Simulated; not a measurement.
MgO (charge −0.1): single-point calculation

The run: single-point calculation of MgO (P6₃mc, 4 atoms in the cell, total charge −0.1). Method and program: DFT PBE, scalar-relativistic, plane waves, PAW, no spin polarisation.

The structure derives from a Materials Project entry. Figures and captions count atoms from 1; the log counts them from 0 in places.

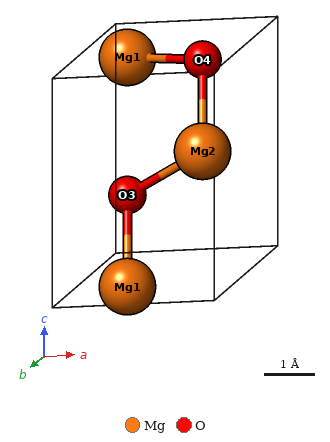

**Figure 1.** The structure as given in the input (ball-and-stick view of the cell of the calculation, seen at an oblique angle; atoms are numbered from 1 in the order of the input). Near neighbours in the crystal (not all of them lie inside the picture): Mg has 4 O at 1.97 to 1.99 Å; O has 4 Mg at 1.97 to 1.99 Å.

**Input file**
```yaml
crystal:
  lattice:
    - [3.3077869865, 0.0, 0.0]
    - [-1.6538934933, 2.8646275606, 0.0]
    - [0.0, 0.0, 4.98288167]
  atoms:
    - { symbol: Mg, position: [0.33333333, 0.66666667, 0.00215974] }
    - { symbol: Mg, position: [0.66666667, 0.33333333, 0.50215974] }
    - { symbol: O, position: [0.33333333, 0.66666667, 0.40244026] }
    - { symbol: O, position: [0.66666667, 0.33333333, 0.90244026] }
total_charge: -0.1
basis:
  ecutwfc: 500
  fft_grid_basis: typed
kpoints:
  mp_grid: { grid: [12, 12, 6] }
hamiltonian:
  xc: pbe
scf:
  occupations: { method: gaussian, width: 0.05 }
output:
  forces: true
  stress: true
  eigenvalues: true
  bader: true
  write_density: true
  volumetric_format: npy
```

Launched with:
```bash
dft run input.yaml --threads 1 --pin off --max-ram 2560MiB --backend cpu --events-out ev --progress --plain --runs-dir out
```

**Log**
```
Engine: dft, aarch64-unknown-linux-gnu
Pseudopotentials: kind: paw
Pseudopotential: Mg, paw, valence charge 10, recommended cutoff 420 eV (normal), Mg.paw
Pseudopotential: O, paw, valence charge 6, recommended cutoff 420 eV (normal), O.paw
Functional definition: PBE
  parameter kappa = 0.804
  parameter beta = 0.06672455060314922
  exchange = pbe_x(kappa = kappa, mu = beta*pi^2/3)
  correlation = pbe_c(beta = beta)
Crystal: 4 atoms, lattice volume = 47.216 Å³
Basis set: ecut = 500 eV, 1171 PW (Γ), exchange–correlation on 50×50×80 points (8 copies of the dense FFT grid, shifted against one another)
Bands: 21, of which v1, the nominal top of the filled ones, is band 16 counted from 1 (15 counted from 0)
Symmetry: 12 space group operations
Space group: P63mc (ITA 186), of the structure as read, at distance tolerance 3.6e-5 Å
k-points: 76 of 864 (time reversal used)
Non-local potential: Mg, projectors of the file, l = 0: 3, l = 1: 2, l = 2: 1
Non-local potential: O, projectors of the file, l = 0: 2, l = 1: 2, l = 2: 1
PAW form: soft (Blöchl's): semilocal exchange-correlation on the pseudo side does not see the compensation charge
PAW one-centre angular grid: Mg, 110 points (default); XC on 64 Gauss nodes
PAW one-centre angular grid: O, 110 points (default); XC on 64 Gauss nodes
Initial density: superposition of atomic densities (neutral atoms scaled as one to the charged cell's electrons: chi_scale 0, normalization atom), corrected by the library's trained network
Initial wavefunctions: pseudopotential atomic-orbital guess
Functional: x = pbe(κ = 0.804, μ = 0.2195149727645171), c = pbe(β = 0.06672455060314922)
SCF iter   1: F=—  HF=-4987.078905 eV  |F-HF|=—  |Δ(HF+E_count)|=         —  Δρ=9.68e-3  dr2=3.53e-2  ethr=1.77e-3  ⟨swp⟩=5.9  Hψ=7595  notcnv=0
preconditioner: auto → Resta (q_TF=auto, 2.558 Å⁻¹)  ε∞=3.1  [insulator: Δε(μ)=0.207 eV  Ē_g=14.930 eV  σ=0.050 eV  W_gap=0.85  n_scr=22 (ndim 8)  ℏωp=21.7 eV  f_vac=0.035  D(μ)=0.18/eV (n_scr^D=0)  ε∞_Penn≈3.1]
SCF iter   2: F=—  HF=-4987.068497 eV  |F-HF|=—  |Δ(HF+E_count)|=   1.04e-2  Δρ=4.25e-3  dr2=6.79e-3  ethr=1.10e-4  ⟨swp⟩=2.5  Hψ=2947  notcnv=0  defer=67
SCF iter   3: F=—  HF=-4987.067037 eV  |F-HF|=—  |Δ(HF+E_count)|=   1.46e-3  Δρ=1.68e-3  dr2=1.72e-3  ethr=2.11e-5  ⟨swp⟩=2.6  Hψ=2853  notcnv=0  defer=67
SCF iter   4: F=—  HF=-4987.066863 eV  |F-HF|=—  |Δ(HF+E_count)|=   1.75e-4  Δρ=4.14e-4  dr2=7.84e-5  ethr=5.37e-6  ⟨swp⟩=2.0  Hψ=1986  notcnv=0  defer=67
SCF iter   5: F=—  HF=-4987.066919 eV  |F-HF|=—  |Δ(HF+E_count)|=   5.63e-5  Δρ=9.79e-5  dr2=4.18e-6  ethr=2.44e-7  ⟨swp⟩=2.4  Hψ=2612  notcnv=0  defer=67
SCF iter   6: F=-4987.066925 eV  HF=-4987.066925 eV  |F-HF|=4.99e-8  |Δ(HF+E_count)|=   6.10e-6  Δρ=1.37e-5  dr2=6.97e-8  ethr=3.12e-10  ⟨swp⟩=7.2  Hψ=8165  notcnv=0
SCF 1 converged in 6 iterations: F = -4987.066925 eV  dr2 = 6.97e-8
  greatest PAW one-centre occupation: 1.000 electrons in one spin orbital (limit 2), on the Mg atom at site 1 (counted from 0), in its partial waves of l = 0
```

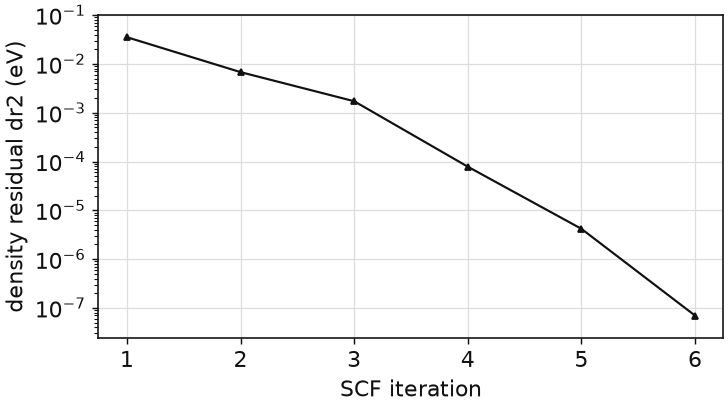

**Figure 2.** Convergence of the self-consistent field: density residual dr2 against the SCF iteration. The residual falls at every step.

```
SCF converged after 6 iterations
Free energy (F): -4987.066925 eV
Harris-Foulkes:  -4987.066925 eV  (|F-HF|=4.99e-8)
Internal energy: -4987.066694 eV  (E = F + TS)
E sigma→0 (E₀):  -4987.066810 eV
Entropy (-TS):   -0.000231 eV (-0.058 meV/atom)
Fermi energy:    9.705233 eV
--- Per-component energies (eV) ---
  E_band       = -668.675046
  E_kinetic    = 509.733554
  E_local      = -3729.434402  (includes V_loc(G=0)·N_el)
  E_nonlocal   = 286.614512
  E_hartree    = 1328.855904
  E_xc         = -210.074245
  E_vxc        = -269.053577  (∫ρ·V_xc dr)
  E_paw        = -899.791301  (= ΣΔE_a)
  E_vpaw       = -124.239489  (= ΣTr[D̂ρ^β])
  E_aug_tail   = 0.002049  (compensation charges beyond the density's cutoff)
  E_ewald      = -2272.972765
  E_smearing   = -0.000231  (= −TS)
  E_closure    = -0.000000  (closes the sum)
  E_deformation_potential = -1.452300  (in the stress; not in F)
  Σ components = -4987.066925   (vs F -4987.066925, Δ=0.00e0)
--- Forces (eV/Å), atoms counted from 1 ---
  atom   1  Mg    -0.00000000     0.00000000     0.00812226
  atom   2  Mg     0.00000000    -0.00000000     0.00812226
  atom   3  O      0.00000000     0.00000000    -0.00806265
  atom   4  O     -0.00000000    -0.00000000    -0.00806265
  max |Σ_I F_I| component: 1.19e-4 eV/Å
--- Stress (GPa, compression-positive) ---
        3.478311       0.000000       0.000000
        0.000000       3.478311      -0.000000
        0.000000      -0.000000       3.639199
  P = ⅓ Tr σ = 3.5319 GPa (35.319 kbar)
--- Band table (eV; the first three rows and the last of 76) ---
  k-point 0: bands = ["-66.8196", "-66.8152", "-33.6213", "-33.5727", "-33.5644", "-33.5644", "-33.5556", "-33.5556", "-11.2161", "-10.3870", "1.7669", "4.2718", "4.2718", "4.6101", "4.6101", "5.0534", "8.4584", "13.5310", "15.3372", "19.1110", "19.1110"]
  k-point 1: bands = ["-66.8193", "-66.8155", "-33.6181", "-33.5760", "-33.5638", "-33.5638", "-33.5562", "-33.5562", "-11.1638", "-10.4462", "1.9161", "4.2936", "4.2936", "4.5865", "4.5865", "4.6557", "8.9059", "13.0379", "15.8539", "19.1240", "19.1240"]
  k-point 2: bands = ["-66.8185", "-66.8163", "-33.6093", "-33.5850", "-33.5622", "-33.5622", "-33.5578", "-33.5578", "-11.0187", "-10.6048", "2.3484", "3.8439", "4.3536", "4.3536", "4.5227", "4.5227", "9.8752", "12.0785", "16.9172", "19.2473", "19.2473"]
  k-point 75: bands = ["-66.8157", "-66.8157", "-33.6060", "-33.6060", "-33.5748", "-33.5748", "-33.5705", "-33.5705", "-10.3586", "-10.3586", "2.4040", "2.4040", "2.9337", "2.9337", "4.6680", "4.6680", "13.4449", "13.4449", "14.9421", "14.9421", "17.7833"]
--- Bader charges: 4 sites ---
  site symbol  charge [e]  shift [e]
     0     Mg      1.6932     0.0056
     1     Mg      1.6932     0.0056
     2      O     -1.7432     0.0056
     3      O     -1.7432     0.0056
  estimated error of the sums over rays = 4.1e-4 e
```

**Key numbers**

```tsv
quantity	value
outcome	converged
space group (tolerance 0.01 Å)	P6₃mc (186)
electrons treated	32.100
free energy	−4987.0669 eV
Fermi energy	9.705 eV
gap on the k-point mesh	none (metallic)
pressure	3.53 GPa
largest force (length of the vector)	0.008 eV/Å
hardware	1 thread of Arm Neoverse V1, 24 GiB of memory available, shared host
wall time	37 s
peak memory	0.36 GiB
```
